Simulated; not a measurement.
# SiO2: further runs on a relaxed guess

The task, for SiO2: compute bands, density of states and charges, tighten the relaxation, compute its phonons and repeat the electronic structure at other levels of theory.

Computed with an electronic-structure code (DFT PBE+D3(BJ), scalar-relativistic, plane waves, PAW, unless a step names another level, unless a step's input says otherwise).

**1. The structure to begin with**

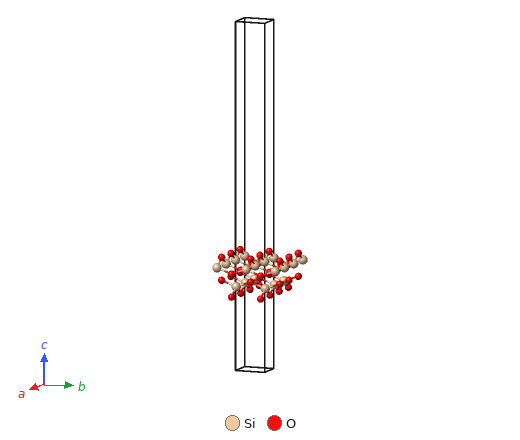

Start, viewed slightly off an axis; silicon light orange, oxygen red. 3×2×1 cells are drawn. Atoms on the faces are drawn again on the opposite ones.

Structure file:

```cif
data_structure
_symmetry_space_group_name_H-M 'Pmmn:1'
_symmetry_Int_Tables_number 59
_cell_length_a 2.7249
_cell_length_b 3.3706
_cell_length_c 38.1602
_cell_angle_alpha 90.000
_cell_angle_beta 90.000
_cell_angle_gamma 90.000
_cell_volume 350.49
loop_
_atom_site_label
_atom_site_type_symbol
_atom_site_symmetry_multiplicity
_atom_site_Wyckoff_symbol
_atom_site_fract_x
_atom_site_fract_y
_atom_site_fract_z
_atom_site_occupancy
Si1 Si 2 a 0.50000 0.50000 0.97143 1
O1 O 2 b 0.00000 0.50000 0.94702 1
O2 O 2 b 0.00000 0.50000 0.01316 1
```

The cell was relaxed beforehand at this level, from a generated guess; it is a trial structure. At a tolerance of 0.02 Å it has layer group pmmn (No. 46); it has 1.53 Å²/atom, an uncorrected energy of -2.46 eV/atom over the elements.

It is a sheet, periodic along a and b, with vacuum along c; volumes and pressures of the box carry no meaning, and space groups named for it are those of the box.

**2. Electronic structure at the relaxed geometry**

input.yaml

```yaml
crystal:
  lattice:
    - [2.7249472517, 0.0, 0.0]
    - [0.0, 3.3705832653, 0.0]
    - [0.0, 0.0, 38.16023776]
  atoms:
    - { symbol: Si, position: [0.5, 0.5, 0.2596890389] }
    - { symbol: Si, position: [0.0, 0.0, 0.3168272852] }
    - { symbol: O, position: [0.0, 0.5, 0.2352790434] }
    - { symbol: O, position: [0.0, 0.5, 0.3014135166] }
    - { symbol: O, position: [0.5, 0.0, 0.3412372807] }
    - { symbol: O, position: [0.5, 0.0, 0.2751028075] }
  periodic: [true, true, false]
basis:
  ecutwfc: 420
kpoints:
  mp_grid: { grid: [8, 8, 1] }
  band_path:
    path:
      - [0.0, 0.0, 0.0]
      - [0.5, 0.0, 0.0]
      - [0.5, 0.5, 0.0]
      - [0.0, 0.5, 0.0]
      - [0.0, 0.0, 0.0]
    npoints: 14
hamiltonian:
  xc: pbe
  dispersion: d3bj
scf:
  occupations: { method: gaussian, width: 0.02 }
  n_extra_bands: 15
output:
  forces: true
  stress: true
  eigenvalues: true
  populations: true
  dos: { projected: true, de: 0.02, nscf_kmesh: { grid: [12, 12, 1] } }
  bader: true
```

Started as:

```
> dft run input.yaml --threads 1 --pin off --max-ram 2560MiB --backend cpu --events-out ev --progress --plain --runs-dir out
```

Output:

```text
Warning: RAYON_NUM_THREADS=1 ignored (pool sized by the plan → 1); use --threads N
scf.n_extra_bands = 15 over 16 filled bands (N_el = 32.0): the run solves 31 bands
Engine: dft, x86_64-unknown-linux-gnu
Pseudopotentials: kind: paw
Pseudopotential: Si, paw, valence charge 4, recommended cutoff 420 eV (normal), Si.paw
Pseudopotential: O, paw, valence charge 6, recommended cutoff 420 eV (normal), O.paw
Functional definition: PBE
  parameter kappa = 0.804
  parameter beta = 0.06672455060314922
  exchange = pbe_x(kappa = kappa, mu = beta*pi^2/3)
  correlation = pbe_c(beta = beta)
Crystal: 6 atoms, lattice volume = 350.489 Å³
Basis set: ecut = 420 eV, 6925 PW (Γ), exchange–correlation on 40×48×512 points (8 copies of the dense FFT grid, shifted against one another)
Bands: 31, of which v1, the nominal top of the filled ones, is band 16 counted from 1 (15 counted from 0)
Symmetry: 8 space group operations
Space group: Pmmn (ITA 59), of the structure as read, at distance tolerance 7.1e-5 Å
k-points: 25 of 64
Non-local potential: Si, projectors of the file, l = 0: 2, l = 1: 2, l = 2: 2
Non-local potential: O, projectors of the file, l = 0: 2, l = 1: 2, l = 2: 1
PAW form: soft (Blöchl's): semilocal exchange-correlation on the pseudo side does not see the compensation charge
PAW one-centre angular grid: Si, 110 points (default); XC on 64 Gauss nodes
PAW one-centre angular grid: O, 110 points (default); XC on 64 Gauss nodes
Initial density: superposition of atomic densities (neutral atoms: chi_scale 0, normalization atom), corrected by the library's trained network
Initial wavefunctions: pseudopotential atomic-orbital guess
Functional: x = pbe(κ = 0.804, μ = 0.2195149727645171), c = pbe(β = 0.06672455060314922)
SCF iter   1: F=—  HF=-3546.868647 eV  |F-HF|=—  |Δ(HF+E_count)|=         —  Δρ=2.13e-3  dr2=2.40e-2  ethr=1.77e-3  ⟨swp⟩=13.5  Hψ=7429  notcnv=0  defer=54
preconditioner: auto → Resta (q_TF=auto, 1.831 Å⁻¹)  ε∞=1.4  [insulator: Δε(μ)=5.795 eV  Ē_g=18.395 eV  σ=0.020 eV  W_gap=1.00  n_scr=22 (ndim 8)  ℏωp=11.2 eV  f_vac=0.820  D(μ)=0.00/eV (n_scr^D=0)  ε∞_Penn≈1.4  vacuum switching on, ρ_ref=2.5e-2 e/Å³]
SCF iter   2: F=—  HF=-3546.867354 eV  |F-HF|=—  |Δ(HF+E_count)|=   1.29e-3  Δρ=1.72e-3  dr2=7.90e-3  ethr=7.49e-5  ⟨swp⟩=5.5  Hψ=2078  notcnv=0  defer=241
SCF iter   3: F=—  HF=-3546.866166 eV  |F-HF|=—  |Δ(HF+E_count)|=   1.19e-3  Δρ=5.14e-4  dr2=6.25e-4  ethr=2.47e-5  ⟨swp⟩=3.8  Hψ=1292  notcnv=0  defer=241
SCF iter   4: F=—  HF=-3546.866762 eV  |F-HF|=—  |Δ(HF+E_count)|=   5.97e-4  Δρ=1.27e-4  dr2=3.09e-5  ethr=1.95e-6  ⟨swp⟩=4.0  Hψ=1351  notcnv=0  defer=241
SCF iter   5: F=—  HF=-3546.866635 eV  |F-HF|=—  |Δ(HF+E_count)|=   1.27e-4  Δρ=2.66e-5  dr2=1.13e-6  ethr=9.65e-8  ⟨swp⟩=3.9  Hψ=1630  notcnv=0  defer=241
SCF iter   6: F=—  HF=-3546.866636 eV  |F-HF|=—  |Δ(HF+E_count)|=   9.47e-7  Δρ=1.02e-5  dr2=2.50e-7  ethr=3.13e-10  ⟨swp⟩=35.2  Hψ=9931  notcnv=0
SCF iter   7: F=-3546.866636 eV  HF=-3546.866636 eV  |F-HF|=4.50e-8  |Δ(HF+E_count)|=   2.15e-8  Δρ=1.56e-6  dr2=2.75e-9  ethr=3.13e-10  ⟨swp⟩=13.1  Hψ=4094  notcnv=0
the search or the solves at the SCF's close seem to have found levels that the self-consistency loop had missed (the run counts 1). By its estimate they hold under 1e-12 electrons; where the run keeps them, the occupations were computed again with them
SCF 1 converged in 7 iterations: F = -3546.866636 eV  dr2 = 2.75e-9
NSCF: frozen V_eff on 57 k-points
NSCF: frozen V_eff on 49 k-points
SCF converged after 7 iterations
Free energy (F): -3546.866636 eV
Harris-Foulkes:  -3546.866636 eV  (|F-HF|=4.50e-8)
Internal energy: -3546.866636 eV  (E = F + TS)
E sigma→0 (E₀):  -3546.866636 eV
Fermi energy:    -6.098821 eV
--- Per-component energies (eV) ---
  E_band       = -516.084105
  E_kinetic    = 806.489566
  E_local      = -80775.649683  (includes V_loc(G=0)·N_el)
  E_nonlocal   = 237.085724
  E_hartree    = 39922.080541
  E_xc         = -410.346942
  E_vxc        = -477.131704  (∫ρ·V_xc dr)
  E_paw        = -1660.405739  (= ΣΔE_a)
  E_vpaw       = -151.049532  (= ΣTr[D̂ρ^β])
  E_aug_tail   = 0.010128  (compensation charges beyond the density's cutoff)
  E_ewald      = 38334.791982
  E_disp       = -0.922213  (pairwise vdW)
  E_smearing   = -0.000000  (= −TS)
  E_closure    = -0.000000  (closes the sum)
  Σ components = -3546.866636   (vs F -3546.866636, Δ=0.00e0)
--- Forces (eV/Å), atoms counted from 1 ---
  atom   1  Si     0.00000000     0.00000000    -0.00383531
  atom   2  Si     0.00000000     0.00000000     0.00383531
  atom   3  O      0.00000000     0.00000000     0.00100639
  atom   4  O      0.00000000     0.00000000    -0.00180138
  atom   5  O      0.00000000     0.00000000    -0.00100639
  atom   6  O      0.00000000     0.00000000     0.00180138
  max |Σ_I F_I| component: 2.17e-19 eV/Å
--- 2D stress c σ (N/m, compression-positive) ---
       -0.009789       0.000000       0.000000
        0.000000       0.011911       0.000000
        0.000000       0.000000       0.000000
  P = ½ c Tr σ = 0.0011 N/m
--- Band table (eV; the first three rows and the last of 25) ---
  k-point 0: bands = ["-30.2029", "-27.5820", "-26.3816", "-25.7858", "-16.7655", "-14.7165", "-13.4590", "-13.2927", "-12.9352", "-12.0652", "-11.1655", "-11.0656", "-9.9437", "-9.8336", "-9.4898", "-9.0591", "-3.1386", "-2.9968", "-1.2115 (-1.2115°)", "-0.2636 (-0.2648°)", "-0.0473 (-0.0628°?)", "0.2636", "0.3541", "0.8976", "1.1217", "1.3858", "2.2123", "2.3130", "3.3978", "3.5974", "4.1434"]
  k-point 1: bands = ["-30.0717", "-27.5175", "-26.4009", "-26.0051", "-16.9555", "-14.5298", "-14.3532", "-12.8420", "-12.2974", "-12.0429", "-11.1520", "-11.0630", "-10.4186", "-9.7163", "-9.4065", "-9.2117", "-2.7066", "-2.6533", "-1.0852 (-1.0852°)", "-0.1008 (-0.1016°)", "0.1349 (0.1235°)", "0.4452", "0.5480", "0.9543", "1.3180", "1.4570", "2.4090", "2.4741", "3.5336", "3.7208", "4.0899"]
  k-point 2: bands = ["-29.6866", "-27.3408", "-26.5984", "-26.4692", "-17.1822", "-15.5651", "-13.7002", "-12.5843", "-11.9891", "-11.7912", "-11.0443", "-10.9892", "-10.7817", "-10.0030", "-9.6245", "-9.1313", "-1.7114", "-1.6778", "-0.7047 (-0.7047°)", "0.2633 (0.2633°)", "0.6622 (0.6585°)", "0.8545 (0.8165°?)", "1.1301", "1.1899", "1.8996", "1.9252", "2.9729", "2.9865", "3.4662", "4.0096", "4.1976"]
  k-point 24: bands = ["-27.2885", "-27.2885", "-25.9998", "-25.9998", "-18.2859", "-18.2859", "-14.8256", "-14.8256", "-13.5109", "-13.5109", "-11.6720", "-11.6720", "-10.0450", "-10.0450", "-9.3700", "-9.3700", "0.1798", "0.1798", "0.8827", "0.8827", "3.2423", "3.2423", "4.9922", "4.9922", "6.4189 (6.4189°)", "6.4189 (6.4189°)", "6.6215 (6.6215°)", "6.6215 (6.6215°)", "6.6768", "6.6768", "7.1589"]
  ° read free of the cell's end (the report's vacuum.weakly_bound_levels)
  °? not known for the slab's own: over its row's bound_up_to_ev there, or no deeper under its free states than its continued_xc_part_ev in size
--- Löwdin populations: 6 sites ---
  site symbol       q [e]
     0     Si      2.3154
     1     Si      2.3154
     2      O      6.7387
     3      O      6.7245
     4      O      6.7387
     5      O      6.7245
  spilling = 0.013835 (of n_electrons = 32.000000)
--- Bader charges: 6 sites ---
  site symbol  charge [e]  shift [e]
     0     Si      3.2371     0.0112
     1     Si      3.2371     0.0112
     2      O     -1.6021     0.0055
     3      O     -1.6350     0.0057
     4      O     -1.6021     0.0055
     5      O     -1.6350     0.0057
  estimated error of the sums over rays = 5.6e-4 e
```

Run time: 1.7 min. Hardware: 1 thread of Intel Xeon 6975P-C (Granite Rapids), shared host; peak memory 0.73 GiB.

By site:

```csv
atom,Löwdin electrons,Bader charge (e),Bader volume (Å³)
Si1,2.32,+3.24,2.9
Si2,2.32,+3.24,2.9
O3,6.74,-1.60,17.2
O4,6.72,-1.64,10.7
O5,6.74,-1.60,17.2
O6,6.72,-1.64,10.7
```

The Löwdin counts miss 0.44 of the 32 electrons, which the atomic orbitals do not span, so they are no charges.

bands.tsv at the labelled points (eV, zero at the valence-band top; the bands nearest the gap):

```tsv
point	band 13	band 14	band 15	band 16	band 17	band 18	band 19	band 20
Γ	-0.89	-0.77	-0.43	0.00	5.92	6.06	7.85	8.79
X	-0.89	-0.89	-0.53	-0.53	6.70	6.70	11.09	11.09
S	-0.99	-0.99	-0.31	-0.31	9.24	9.24	9.94	9.94
Y	-1.62	-1.62	-0.32	-0.32	8.63	8.63	9.97	9.97
Γ	-0.89	-0.77	-0.43	0.00	5.92	6.06	7.85	8.79
```

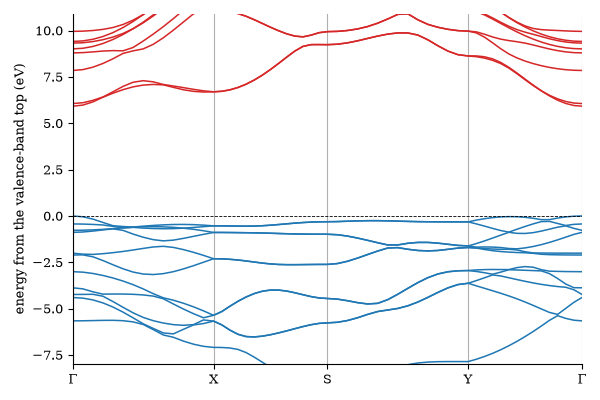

Bands along the path; filled bands blue, empty bands red. Deeper bands lie below the window drawn.

States per cell in windows of 1 eV, from dos.tsv and pdos.tsv (zero at the valence-band top):

| from | to | total | Si 3s | Si 3p | O 2s | O 2p |
| --- | --- | --- | --- | --- | --- | --- |
| -7 | -6 | 1.37 | 0.09 | 0.23 | 0.06 | 0.96 |
| -6 | -5 | 2.44 | 0.12 | 0.37 | 0.14 | 1.79 |
| -5 | -4 | 2.65 | 0.06 | 0.40 | 0.10 | 2.06 |
| -4 | -3 | 2.02 | 0.03 | 0.21 | 0.06 | 1.68 |
| -3 | -2 | 3.35 | 0.02 | 0.20 | 0.07 | 2.98 |
| -2 | -1 | 4.24 | 0.01 | 0.10 | 0.13 | 3.90 |
| -1 | 0 | 4.97 | 0.01 | 0.05 | 0.03 | 4.80 |
| 0 | 1 | 0.02 | 0.00 | 0.00 | 0.00 | 0.01 |
| 1 | 2 | 0.00 | 0.00 | 0.00 | 0.00 | 0.00 |
| 2 | 3 | 0.00 | 0.00 | 0.00 | 0.00 | 0.00 |
| 3 | 4 | 0.00 | 0.00 | 0.00 | 0.00 | 0.00 |
| 4 | 5 | 0.00 | 0.00 | 0.00 | 0.00 | 0.00 |
| 5 | 6 | 0.00 | 0.00 | 0.00 | 0.00 | 0.00 |
| 6 | 7 | 0.69 | 0.30 | 0.12 | 0.07 | 0.14 |
| 7 | 8 | 1.42 | 0.58 | 0.29 | 0.13 | 0.31 |
| 8 | 9 | 1.67 | 0.45 | 0.50 | 0.21 | 0.24 |
| 9 | 10 | 3.40 | 0.32 | 1.11 | 0.29 | 0.32 |

A further 11 or so states lie below the table's range.

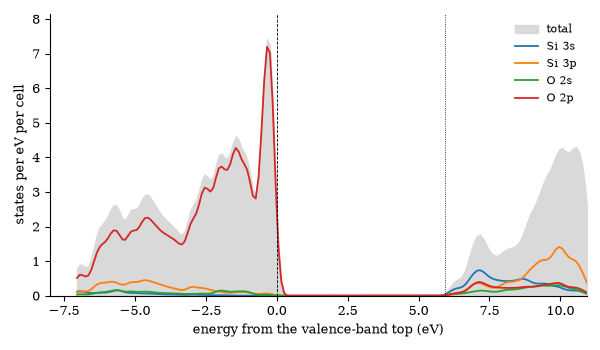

Total and projected density of states, smoothed over about 0.40 eV. The dotted line marks the lowest empty level found on the path.

**3. Tight relaxation for the response runs, on the response runs' mesh and smearing**

input.yaml

```yaml
crystal:
  lattice:
    - [2.7249472517, 0.0, 0.0]
    - [0.0, 3.3705832653, 0.0]
    - [0.0, 0.0, 38.16023776]
  atoms:
    - { symbol: Si, position: [0.5, 0.5, 0.2596890389] }
    - { symbol: Si, position: [0.0, 0.0, 0.3168272852] }
    - { symbol: O, position: [0.0, 0.5, 0.2352790434] }
    - { symbol: O, position: [0.0, 0.5, 0.3014135166] }
    - { symbol: O, position: [0.5, 0.0, 0.3412372807] }
    - { symbol: O, position: [0.5, 0.0, 0.2751028075] }
  periodic: [true, true, false]
basis:
  ecutwfc: 420
kpoints:
  mp_grid: { grid: [8, 8, 1] }
hamiltonian:
  xc: pbe
  dispersion: d3bj
scf:
  occupations: { method: fixed }
output:
  forces: true
  stress: true
  eigenvalues: true
  write_density: true
  write_potential: true
  elf: true
  volumetric_format: npy
relax:
  adjacent_minimum: "off"
  f_tol: 0.001
  max_steps: 60
  cell: { stress_2d_tol: 0.005 }
```

Started as:

```
> dft run input.yaml --threads 1 --pin off --max-ram 2560MiB --backend cpu --events-out ev --progress --plain --runs-dir out
```

Output, cut to the lines that bear on the results:

```text
Warning: RAYON_NUM_THREADS=1 ignored (pool sized by the plan → 1); use --threads N
[...]
Pseudopotentials: kind: paw
Pseudopotential: Si, paw, valence charge 4, recommended cutoff 420 eV (normal), Si.paw
Pseudopotential: O, paw, valence charge 6, recommended cutoff 420 eV (normal), O.paw
Functional definition: PBE
[...]
Crystal: 6 atoms, lattice volume = 350.489 Å³
Basis set: ecut = 420 eV, 6925 PW (Γ), exchange–correlation on 40×48×512 points (8 copies of the dense FFT grid, shifted against one another)
Bands: 22, of which v1, the nominal top of the filled ones, is band 16 counted from 1 (15 counted from 0)
Symmetry: 8 space group operations
Space group: Pmmn (ITA 59), of the structure as read, at distance tolerance 7.1e-5 Å
k-points: 25 of 64
[...]
SCF iter   1: F=—  HF=-3546.868329 eV  |F-HF|=—  |Δ(HF+E_count)|=         —  Δρ=2.12e-3  dr2=2.37e-2  ethr=1.77e-3  ⟨swp⟩=7.8  Hψ=3736  notcnv=0  defer=100
[...]
WARN: The output density's exchange-correlation potential varies sharply where the density is thin. Do not read a vacuum level from v_tot or v_xc, or from such a field of the output density. On a cell that repeats whose density bears no net charge and no dipole along the vacuum's axis use [...]
  atom   6  O      0.00000000     0.00000000     0.00017851
[...]
--- 2D stress c σ (N/m, compression-positive) ---
       -0.003045       0.000000       0.000000
        0.000000       0.003710       0.000000
        0.000000       0.000000       0.000000
  P = ½ c Tr σ = 0.0003 N/m
--- Band table (eV; the first three rows and the last of 25) ---
[... band rows left out ...]
[...]
  ° read free of the cell's end (the report's vacuum.weakly_bound_levels)
--- Relaxed structure (7 steps of the walk, 6 accepted, 2 SCFs on fresh bases) ---
  F+E_penalty+E_count = -3546.86664045 eV   max|allowed force component| = 4.819e-4 eV/Å   (the final SCF, on the basis selected at the relaxed cell)
  cell:  # Å, volume = 350.4658 Å³
    - [2.7250601425649115, 0.0, 0.0]
    - [0.0, 3.370221494127637, 0.0]
    - [0.0, 0.0, 38.16023776]
  atoms:
    - { symbol: Si, position: [0.5, 0.5, 0.2596796187305276] }
    - { symbol: Si, position: [2.1906690671086925e-88, 0.0, 0.31683670536947245] }
    - { symbol: O, position: [1.4988788353901583e-88, 0.5, 0.2352729920930827] }
    - { symbol: O, position: [-3.6895479024988505e-88, 0.5, 0.3014156601966399] }
    - { symbol: O, position: [0.5, 0.0, 0.3412433320069173] }
    - { symbol: O, position: [0.5, 0.0, 0.27510066390336013] }
```

Run time: 1.8 min. Hardware: 1 thread of Intel Xeon 6975P-C (Granite Rapids), shared host; peak memory 0.58 GiB.

Relaxation path:

```
step  energy from step 1 (eV/cell)  largest force component (eV/Å)  area (Å²)
   1                        0.0000                          0.0038      9.185
   2                        0.0000                          0.0026      9.185
   3                        0.0000                          0.0024      9.184
   4                       -0.0001                          0.0037      9.182
   5                       -0.0001                          0.0041      9.183
   6                       -0.0001                          0.0000      9.183
   7                        0.0000                          0.0000      9.183
   8                        0.0000                          0.0005      9.184
   9                        0.0000                          0.0005      9.184
```

Step 1 is the start. The plane-wave basis is chosen anew at steps 7, 9, where the geometry repeats and the energy can jump. Not accepted: step 5.

```csv
,before,after
a (Å),2.725,2.725
b (Å),3.371,3.370
γ (°),90.0,90.0
area (Å²/atom),1.53,1.53
thickness between outermost nuclei (Å),4.04,4.04
shortest distance (Å),1.650,1.650
layer group,pmmn (No. 46),pmmn (No. 46)
```

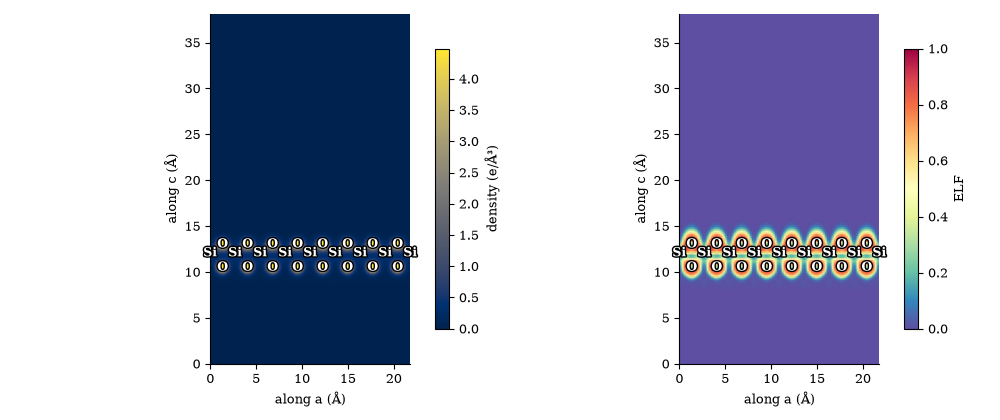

Density (left) and ELF (right) in a lattice plane of the grid's cell (edges 2.73 and 38.16 Å, at 0.000 of the third edge), which holds Si and O. Only atoms in the plane are labelled; the density scale stops at 4.48 e/Å³. Both are smooth fields of the valence electrons: close to the nuclei they are not physical.

The highest ELF values outside the cores: 0.88 beside O, off the lines to its neighbours, 0.6 Å from O; 0.87 on the O–Si line, 0.7 Å from O; 0.86 in the shell around O, 0.6 Å from O.

(Continued in part 2 of 2.)
